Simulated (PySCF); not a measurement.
**Single-point calculation, with input and output: SiHCl$_{2}$F**

- system: SiHCl$_{2}$F, SMILES F[SiH](Cl)Cl
- method: TPSS/def2-SVPD, RKS (PySCF 2.14.0)

The geometry comes from this level: PBE0-D4/def2-TZVP.

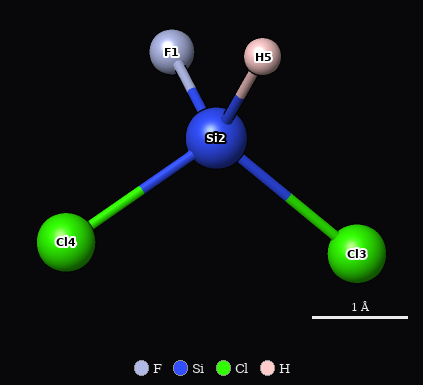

*The structure as given in the input (ball-and-stick view, seen at a tilt; atoms are numbered from 1 in the order of the input).*

Bond lengths as drawn: Cl–Si 2.02 Å, F–Si 1.58 Å and H–Si 1.47 Å.

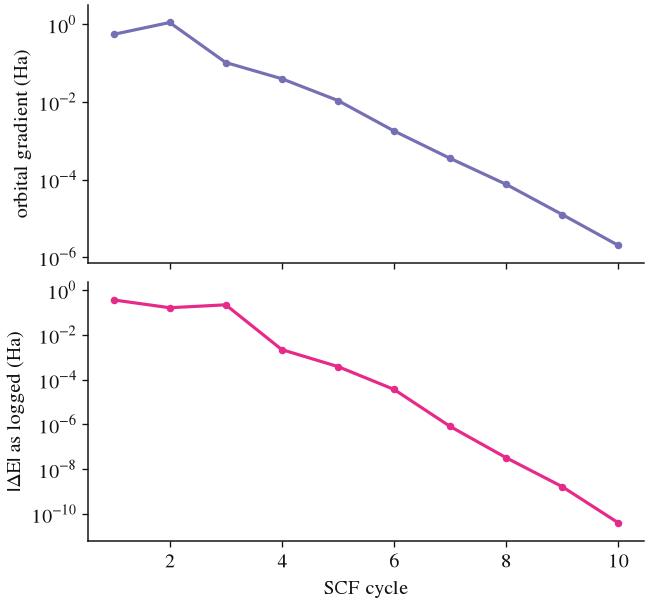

*Convergence of the self-consistent field: orbital gradient and size of the energy change against the SCF cycle.*

The residual comes down, with one marked jump up, by a factor of about 2, at step 2.

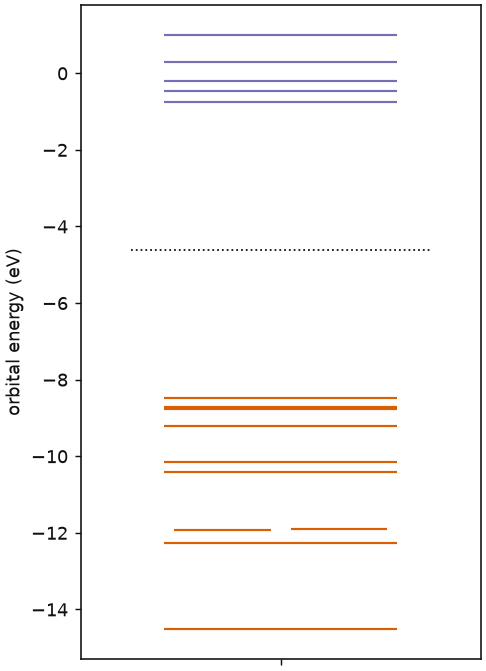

*Orbital energies near the frontier; the dotted line parts filled from empty levels, and levels within 0.02 eV of each other stand side by side.*

Highest filled −8.49 eV, lowest empty −0.75 eV, 7.74 eV apart.

The input and output of the run follow.

### Input file (input.py)
```python
# F[SiH](Cl)Cl
from pyscf import gto, dft

mol = gto.M(
    atom=[
    ('F', (0.035500, -0.682700, 1.466900)),
    ('Si', (0.115700, -0.048400, 0.020800)),
    ('Cl', (-0.511900, 1.872300, 0.131500)),
    ('Cl', (-1.092800, -1.108700, -1.208300)),
    ('H', (1.503300, -0.106100, -0.452400)),
],
    basis='def2-svpd',
    max_memory=1860,
    verbose=4,
)

calc0 = dft.RKS(mol, xc='tpss')
calc0.conv_tol = 1e-10
calc0.grids.level = 5
calc0.kernel()
if not calc0.converged:
    calc0 = calc0.newton().run(calc0.mo_coeff, calc0.mo_occ)

e_final = calc0.e_tot
print(f'total energy: {e_final:.8f} hartree')
```

Launch command:
```bash
OMP_NUM_THREADS=1 python input.py
```

### The program's output
```
PySCF version 2.14.0

[INPUT] num. atoms = 5
[INPUT] num. electrons = 58
[INPUT] charge = 0
[INPUT] spin (= nelec alpha-beta = 2S) = 0
[INPUT] symmetry False subgroup None
[INPUT] Mole.unit = angstrom
[INPUT] Symbol           X                Y                Z      unit          X                Y                Z       unit  Magmom
[INPUT]  1 F      0.035500000000  -0.682700000000   1.466900000000 AA    0.067085277422  -1.290116025241   2.772039252124 Bohr   0.0
[INPUT]  2 Si     0.115700000000  -0.048400000000   0.020800000000 AA    0.218641312612  -0.091462744429   0.039306303391 Bohr   0.0
[INPUT]  3 Cl    -0.511900000000   1.872300000000   0.131500000000 AA   -0.967350803165   3.538134223023   0.248498985380 Bohr   0.0
[INPUT]  4 Cl    -1.092800000000  -1.108700000000  -1.208300000000 AA   -2.065092708925  -2.095139354305  -2.283356076312 Bohr   0.0
[INPUT]  5 H      1.503300000000  -0.106100000000  -0.452400000000 AA    2.840825283059  -0.200499941816  -0.854912098753 Bohr   0.0

nuclear repulsion = 281.098498329702
number of shells = 45
number of NR pGTOs = 175
number of NR cGTOs = 109
basis = def2-svpd
ecp = {}

******** <class 'pyscf.dft.rks.RKS'> ********
method = RKS
initial guess = minao
damping factor = 0
level_shift factor = 0
DIIS = <class 'pyscf.scf.diis.CDIIS'>
diis_start_cycle = 1
diis_space = 8
diis_damp = 0
SCF conv_tol = 1e-10
SCF conv_tol_grad = None
SCF max_cycles = 50
direct_scf = True
direct_scf_tol = 1e-13
XC library pyscf.dft.libxc version 7.0.0
    S. Lehtola, C. Steigemann, M. J.T. Oliveira, and M. A.L. Marques.,  SoftwareX 7, 1–5 (2018)
XC functionals = tpss
    J. Tao, J. P. Perdew, V. N. Staroverov, and G. E. Scuseria.,  Phys. Rev. Lett. 91, 146401 (2003)
    J. Tao, J. P. Perdew, V. N. Staroverov, and G. E. Scuseria.,  Phys. Rev. Lett. 91, 146401 (2003)
radial grids:
    Treutler-Ahlrichs [JCP 102, 346 (1995); DOI:10.1063/1.469408] (M4) radial grids

becke partition: Becke, JCP 88, 2547 (1988); DOI:10.1063/1.454033
pruning grids: <function nwchem_prune>
grids dens level: 5
symmetrized grids: False
atomic radii adjust function: <function treutler_atomic_radii_adjust>
small_rho_cutoff = 0
Set gradient conv threshold to 1e-05
Initial guess from minao.
tot grids = 197072
init E= -1310.4334854871
  HOMO = -0.348403035420832  LUMO = -0.0375998395639039  gap/eV = 8.45739
cycle= 1 E= -1310.06713642815  delta_E= 0.366  |g|= 0.553  |ddm|= 2.81
  HOMO = -0.276390955788424  LUMO = -0.0401294884548702  gap/eV = 6.42900
cycle= 2 E= -1309.90282080663  delta_E= 0.164  |g|= 1.12  |ddm|= 1.51
  HOMO = -0.302117692513743  LUMO = -0.024514679334136  gap/eV = 7.55396
cycle= 3 E= -1310.12381078518  delta_E= -0.221  |g|= 0.104  |ddm|= 0.96
  HOMO = -0.314289995593993  LUMO = -0.0271735861359814  gap/eV = 7.81284
cycle= 4 E= -1310.12601328536  delta_E= -0.0022  |g|= 0.0397  |ddm|= 0.181
  HOMO = -0.312387200616285  LUMO = -0.0283899527928906  gap/eV = 7.72796
cycle= 5 E= -1310.12639940849  delta_E= -0.000386  |g|= 0.0109  |ddm|= 0.0587
  HOMO = -0.311782280773583  LUMO = -0.0274202731918196  gap/eV = 7.73788
cycle= 6 E= -1310.12643617814  delta_E= -3.68e-05  |g|= 0.00179  |ddm|= 0.0145
  HOMO = -0.311971967087531  LUMO = -0.0275644052538531  gap/eV = 7.73912
cycle= 7 E= -1310.12643699748  delta_E= -8.19e-07  |g|= 0.000352  |ddm|= 0.00325
  HOMO = -0.311934021155267  LUMO = -0.0275385507779684  gap/eV = 7.73879
cycle= 8 E= -1310.12643703005  delta_E= -3.26e-08  |g|= 7.52e-05  |ddm|= 0.000542
  HOMO = -0.311932378227064  LUMO = -0.0275389439644842  gap/eV = 7.73874
cycle= 9 E= -1310.12643703171  delta_E= -1.66e-09  |g|= 1.25e-05  |ddm|= 0.000105
  HOMO = -0.311933886710679  LUMO = -0.0275399896603488  gap/eV = 7.73875
cycle= 10 E= -1310.12643703175  delta_E= -4.02e-11  |g|= 2e-06  |ddm|= 1.78e-05
  HOMO = -0.31193412393671  LUMO = -0.0275400381544513  gap/eV = 7.73876
Extra cycle  E= -1310.12643703175  delta_E= 2.27e-12  |g|= 2.67e-06  |ddm|= 5.35e-06
converged SCF energy = -1310.12643703175
total energy: -1310.12643703 hartree
```

### Key numbers

- outcome: converged
- total energy: −1310.126437 hartree
- basis functions: 109
- HOMO: −8.49 eV
- LUMO: −0.75 eV
- dipole moment: 1.02 D
- hardware: 1 thread of Arm Neoverse V2, 112 GiB of memory available, shared host
- wall time: 38 s
- peak memory: 0.62 GiB
